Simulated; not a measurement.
**Run report: K⁴⁺, atomic calculation**

System: the potassium ion K⁴⁺ in the configuration [Ne] 3s1 3p4 (high spin).
Method: scalar-relativistic Kohn-Sham, PBE, spin-polarised, spherical densities, finite nucleus (the in-house radial solver).

### Log
```
1s      1   1.0000        -131.90217857
2s      1   1.0000         -15.35599983
2p      1   3.0000         -12.67722167
3s      1   1.0000          -3.38397406
3p      1   3.0000          -2.71448113
1s      2   1.0000        -131.86616622
2s      2   1.0000         -15.32061982
2p      2   3.0000         -12.63329500
3s      2   0.0000          -3.18305161
3p      2   1.0000          -2.52311308
Etot -596.1926395065059
Ekin 599.9092295757343
Encl -1385.5008221514727
Eh 221.04771732878064
Exc -31.64876425954825
err 2.469481626579793e-09
it 18
```

### Orbitals

| orbital | occupation | energy (eV) | ⟨r⟩ (bohr) | outer maximum (bohr) |
| --- | --- | --- | --- | --- |
| 1s up | 1 | −3589.2 | 0.08104 | 0.0530 |
| 1s down | 1 | −3588.3 | 0.08104 | 0.0530 |
| 2s up | 1 | −417.858 | 0.3868 | 0.318 |
| 2s down | 1 | −416.895 | 0.3865 | 0.318 |
| 2p up | 3 | −344.965 | 0.3494 | 0.262 |
| 2p down | 3 | −343.769 | 0.3492 | 0.262 |
| 3s up | 1 | −92.083 | 1.163 | 1.03 |
| 3s down | 0 | −86.615 | 1.174 | 1.03 |
| 3p up | 3 | −73.865 | 1.230 | 1.08 |
| 3p down | 1 | −68.657 | 1.251 | 1.08 |

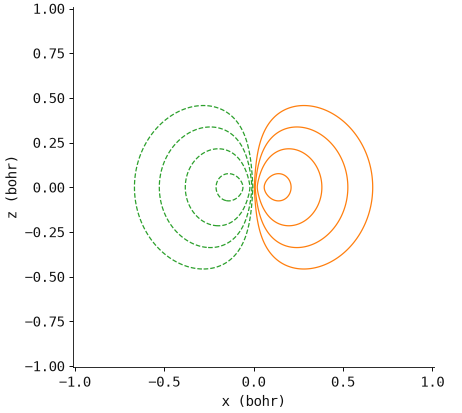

Fig. 1: One occupied orbital of up spin is shown. In the xz plane through the nucleus, contours of ψ are drawn, solid for positive and dashed for negative values, each about twice the one before. The radial function comes from the spherical calculation and is multiplied by a real spherical harmonic; the overall sign is chosen so that the largest lobe of P(r) is positive; at the scalar-relativistic level it is the large component. It is 2p(x) of up spin. It has the nodal plane yz and no radial node. The maximum of P² lies at 0.262 bohr, ⟨r⟩ = 0.349 bohr, 90 % of the charge lies within 0.577 bohr, and the eigenvalue is −345.0 eV, with 3 electrons in the shell for this spin.

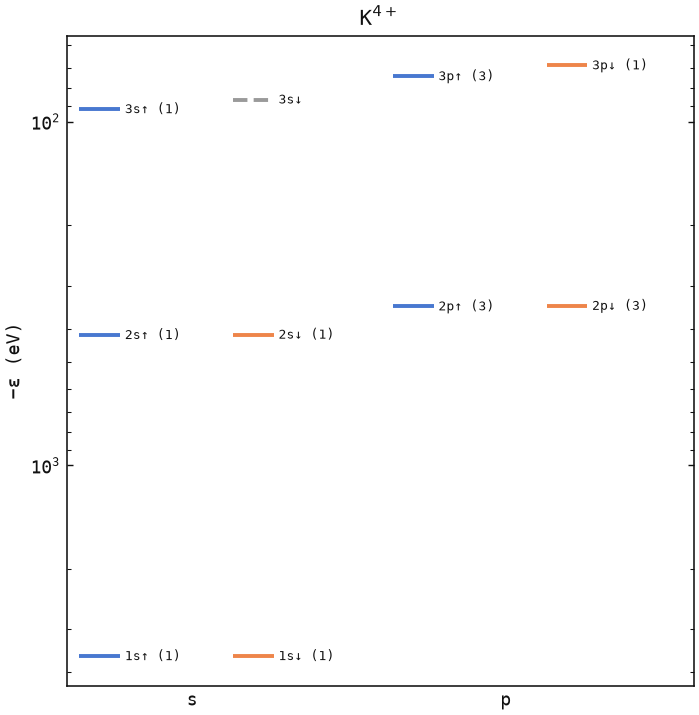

Fig. 2: The occupied levels and a few empty ones, on a logarithmic scale of binding energy, are drawn (occupations in brackets, up spins at the left of each column and down spins at the right, empty levels dashed). The highest occupied level is 3p down at −68.7 eV. The highest 7 occupied levels, from the top down, are 3p down (−68.7 eV), 3p up (−73.9 eV), 3s up (−92.1 eV), 2p down (−343.8 eV), 2p up (−345.0 eV), 2s down (−416.9 eV), 2s up (−417.9 eV). The lowest empty level drawn is 3s down at −86.6 eV, below the highest occupied one, so this filling isn't the aufbau one. The largest exchange splitting (down less up) among the shells drawn in both spins is that of 3s, 5.47 eV. The order isn't aufbau: the empty 3s down level lies under the highest occupied one.

### Input
```
Z 19
configuration [Ne] 3s1 3p4
relativity scalar-relativistic
functional pbe,pbe
spin polarised
nucleus finite rms 3.4349 fm
c 137.035999084
```

Energies in input and log are in hartree, lengths in bohr (the nuclear radius in fm).

### Key numbers

- outcome: converged
- total energy: −596.192640 hartree
- kinetic energy: 599.909230 hartree
- electron–nucleus energy: −1385.5008 hartree
- Hartree energy: 221.047717 hartree
- exchange–correlation energy: −31.648764 hartree
- radius at density 0.001 e/bohr³: 2.74 bohr
- SCF iterations: 18
- hardware: 1 CPU thread, shared host

Cost: the run behind this took 0.12 s of wall time on one thread (processor not recorded).
